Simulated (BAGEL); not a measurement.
# B3LYP/cc-pVTZ (density fitting with qzvpp-jkfit) run of N2O (nitrous oxide)

What is the energy change on altering one bond length of N2O (nitrous oxide) at B3LYP/cc-pVTZ (density fitting with qzvpp-jkfit)? 

The results are computed with BAGEL 1.2.2.

**Experimental background.**

From NIST CCCBDB, for the gas: dipole moment 0.17 D.

How close the calculation comes is told below.

## (1) Starting point

N2O: 3 atoms, total charge 0, spin state singlet. As SMILES, `N#[N+][O-]`. Geometry: relaxed at PBE0-D4/def2-TZVP.

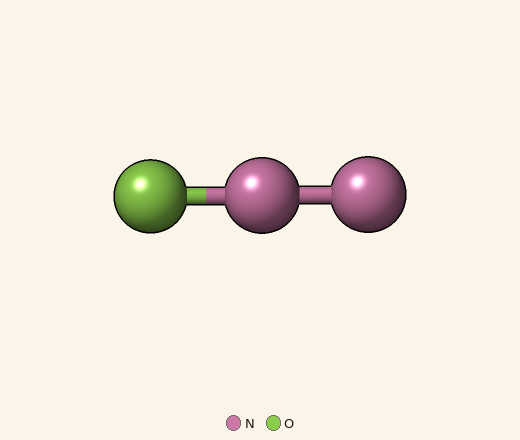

The structure, seen from a chosen angle (nitrogen pink, oxygen green).

## (2) The energy at B3LYP/cc-pVTZ (density fitting with qzvpp-jkfit)

Input file dft.json:

```json
{ "bagel" : [

{
  "title" : "molecule",
  "basis" : "cc-pvtz.json",
  "df_basis" : "qzvpp-jkfit",
  "angstrom" : true,
  "geometry" : [
    { "atom" : "N", "xyz" : [   -0.511700,    1.001300,   -0.167900 ] },
    { "atom" : "N", "xyz" : [   -0.008400,    0.016500,   -0.002800 ] },
    { "atom" : "O", "xyz" : [    0.520100,   -1.017800,    0.170700 ] }
  ]
},
{ "title" : "ks", "xc_func" : "b3lyp" },
{ "title" : "print", "file" : "orbitals.molden", "orbitals" : true }

]}
```

The basis set cc-pVTZ is read from a file made from the Basis Set Exchange's data (not shown).

Started as:

```console
$ BAGEL_NUM_THREADS=1 BAGEL dft.json > dft.out
```

Standard output:

```text
* using 1 threads per process

  ===============================================================
  ===============================================================

  *** Geometry ***

  { "atom" : "N", "xyz" : [     -0.966973,      1.892183,     -0.317285 ] },
  { "atom" : "N", "xyz" : [     -0.015874,      0.031180,     -0.005291 ] },
  { "atom" : "O", "xyz" : [      0.982847,     -1.923363,      0.322576 ] },

  Number of auxiliary basis functions:      231

  Since a DF basis is specified, we compute 2- and 3-index integrals:
    o Being stored without compression. Storage requirement is 0.015 GB

  Number of basis functions:       90
  Number of electrons      :       22

    * METHOD: MOLECULE                             0.07

  *** Kohn-Sham DFT ***

    * Removing 3874 points whose weight is below 1.00e-10
    * Grid points: 40844

  === Nuclear Repulsion ===
    61.3478617300

       - DIIS with orbital gradients will be used.

  === KS iteration (b3lyp / cc-pvtz.json) ===
      0       -150.87522996          0.18125878           0.13
      1       -140.46669799          0.20270418           0.11
      2       -155.68709632          0.27015893           0.11
      3       -172.09839603          0.15246524           0.10
      4       -180.04036414          0.11263308           0.11
      5       -183.38757572          0.06975453           0.10
      6       -183.18752642          0.07195568           0.10
      7       -183.75510167          0.05744178           0.10
      8       -184.65528069          0.01625301           0.10
      9       -184.73384702          0.00211446           0.10
     10       -184.73472660          0.00109709           0.10
     11       -184.73497830          0.00048338           0.10
     12       -184.73504461          0.00003654           0.10
     13       -184.73504515          0.00000720           0.10
     14       -184.73504516          0.00000200           0.10
     15       -184.73504516          0.00000016           0.10
     16       -184.73504516          0.00000006           0.10
     17       -184.73504516          0.00000003           0.10
     18       -184.73504516          0.00000001           0.10
    * SCF iteration converged.

    * Permanent dipole moment:
           (   -0.001422,     0.002735,    -0.000432) a.u.

    * METHOD: KS                                   2.14

    * METHOD: PRINT                                0.02

  ===============================================================
```

Wall time 2.4 s (1 thread of Arm Neoverse V1, shared host); peak memory 0.19 GiB.

## (3) The distorted shape at the same level

Input file input.json:

```json
{ "bagel" : [

{
  "title" : "molecule",
  "basis" : "cc-pvtz.json",
  "df_basis" : "qzvpp-jkfit",
  "angstrom" : "true",
  "geometry" : [
    { "atom" : "N", "xyz" : [      -1.145919,       2.242498,      -0.376106 ] },
    { "atom" : "N", "xyz" : [      -0.642619,       1.257698,      -0.211006 ] },
    { "atom" : "O", "xyz" : [       0.520100,      -1.017800,       0.170700 ] }
  ]
},

{
  "title" : "ks",
  "xc_func" : "b3lyp"
},

{
  "title" : "print",
  "file" : "orbitals.molden",
  "orbitals" : "true"
}

]}
```

The basis set cc-pVTZ is read from a file made from the Basis Set Exchange's data (not shown).

Started as:

```console
$ BAGEL_NUM_THREADS=1 BAGEL input.json > input.out
```

Standard output:

```text
* using 1 threads per process

  ===============================================================
  ===============================================================

  *** Geometry ***

  { "atom" : "N", "xyz" : [     -2.165473,      4.237707,     -0.710737 ] },
  { "atom" : "N", "xyz" : [     -1.214374,      2.376705,     -0.398744 ] },
  { "atom" : "O", "xyz" : [      0.982847,     -1.923363,      0.322576 ] },

  Number of auxiliary basis functions:      231

  Since a DF basis is specified, we compute 2- and 3-index integrals:
    o Being stored without compression. Storage requirement is 0.015 GB

  Number of basis functions:       90
  Number of electrons      :       22

    * METHOD: MOLECULE                             0.07

  *** Kohn-Sham DFT ***

    * Removing 2813 points whose weight is below 1.00e-10
    * Grid points: 41905

  === Nuclear Repulsion ===
    42.6631025174

       - DIIS with orbital gradients will be used.

  === KS iteration (b3lyp / cc-pvtz.json) ===
      0       -149.10094157          0.15502267           0.13
      1       -136.97792051          0.12753834           0.11
      2       -147.16370514          0.16508940           0.10
      3       -162.22488788          0.09596552           0.10
      4       -178.40660601          0.08893238           0.10
      5       -181.65335756          0.08435173           0.10
      6       -184.28756698          0.02322618           0.10
      7       -184.52745827          0.00744817           0.10
      8       -184.54446122          0.00567318           0.10
      9       -184.56123390          0.00228896           0.10
     10       -184.56520785          0.00048216           0.10
     11       -184.56527897          0.00023047           0.10
     12       -184.56529183          0.00001851           0.10
     13       -184.56529201          0.00000820           0.10
     14       -184.56529204          0.00000486           0.10
     15       -184.56529204          0.00000162           0.10
     16       -184.56529205          0.00000073           0.10
     17       -184.56529205          0.00000063           0.10
     18       -184.56529205          0.00000057           0.10
     19       -184.56529206          0.00000025           0.10
     20       -184.56529206          0.00000007           0.10
     21       -184.56529206          0.00000014           0.10
     22       -184.56529206          0.00000003           0.10
     23       -184.56529206          0.00000001           0.10
    * SCF iteration converged.

    * Permanent dipole moment:
           (    0.137538,    -0.269161,     0.045145) a.u.

    * METHOD: KS                                   2.65

    * METHOD: PRINT                                0.02

  ===============================================================
```

It took 2.9 s on 1 thread of Arm Neoverse V1, shared host; peak memory 0.2 GiB.

## (4) What came out

Level: B3LYP/cc-pVTZ (density fitting with qzvpp-jkfit).

```
                                                         quantity          value
                                        first shape: total energy  -184.73505 Eh
                                       first shape: dipole moment         0.01 D
                                         first shape: HOMO energy       -9.50 eV
                                         first shape: LUMO energy       -0.42 eV
                                       first shape: HOMO–LUMO gap        9.09 eV
                                    distorted shape: total energy  -184.56529 Eh
                                   distorted shape: dipole moment         0.78 D
                                     distorted shape: HOMO energy       -9.54 eV
                                     distorted shape: LUMO energy       -7.16 eV
                                   distorted shape: HOMO–LUMO gap        2.39 eV
energy change with the N2–O3 bond stretched from 1.174 to 2.584 Å       4.619 eV
```

What this shows: One bond (distorted shape) is far stretched, which a spin-restricted single reference describes badly; a broken-symmetry solution may lie lower. With the N2–O3 bond stretched from 1.174 to 2.584 Å the energy rises by 4.62 eV (107 kcal/mol). The first shape isn't relaxed at this level, so the change isn't measured from a minimum. A restricted reference can't describe the breaking bond well at this length. Experiment gives 0.17 D for the dipole moment (NIST CCCBDB), so the computed value is 0.16 D (95 %) too low.
